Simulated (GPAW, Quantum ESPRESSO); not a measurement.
# The O K edge of HfO₂ by two programs

HfO₂ in the cubic space group Fm3̄m, with a = 5.115 Å. The O K edge was computed twice with PBE with a full core hole: with PAW and sums over empty bands in GPAW, and with a continued fraction in Quantum ESPRESSO's XSpectra. Each curve is scaled to a mean of 1 over the first 20 eV and counts energy from its own lowest empty level.

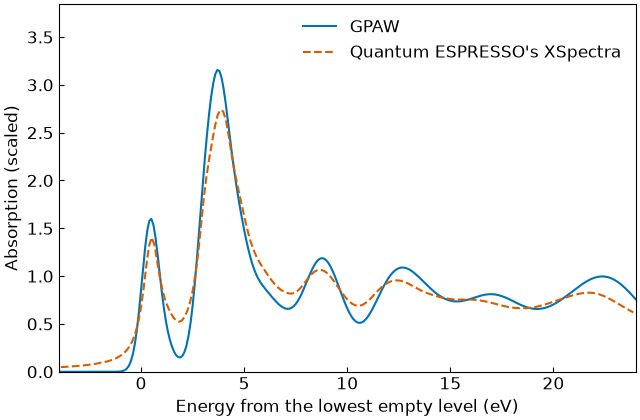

The main maxima stand at 0.5 eV, 3.7 eV and 8.8 eV in GPAW and at 0.5 eV, 3.9 eV and 8.7 eV in Quantum ESPRESSO's XSpectra. Over the window the curves differ by 5 % of the greatest height (root mean square). The broadenings aren't the same: a Gaussian of 0.9 eV full width that widens to 3.5 eV at 25 eV in GPAW, a Lorentzian of 0.4 eV half width that widens to 1.75 eV at 25 eV in Quantum ESPRESSO's XSpectra. Only 6.3 Å part a hole from its images, so a larger cell could change the shape somewhat. Pure HfO₂ takes this form only at high temperature.

Measured cost of the runs behind these results (PBE, HfO2), all on 4 MPI ranks of Arm Neoverse V2, shared host:

| program | run | atoms | k-mesh | cutoff | spectrum's k-mesh | empty bands | core hole | wall time |
| --- | --- | --- | --- | --- | --- | --- | --- | --- |
| Quantum ESPRESSO's pw.x | SCF | 3 | 9×9×9 | 50 Ry | – | – | – | 6.2 s |
| Quantum ESPRESSO's pw.x | SCF | 18 | 3×4×4 | 50 Ry | – | – | FCH | 2.3 min |
| Quantum ESPRESSO's xspectra.x | absorption spectrum | 18 | 4×5×5 | 50 Ry | – | – | FCH | 5.4 min |

Each time is that of one step. Some steps read the files of earlier runs, which need not all be listed here.

[This study's Quantum ESPRESSO runs used version 7.5.]
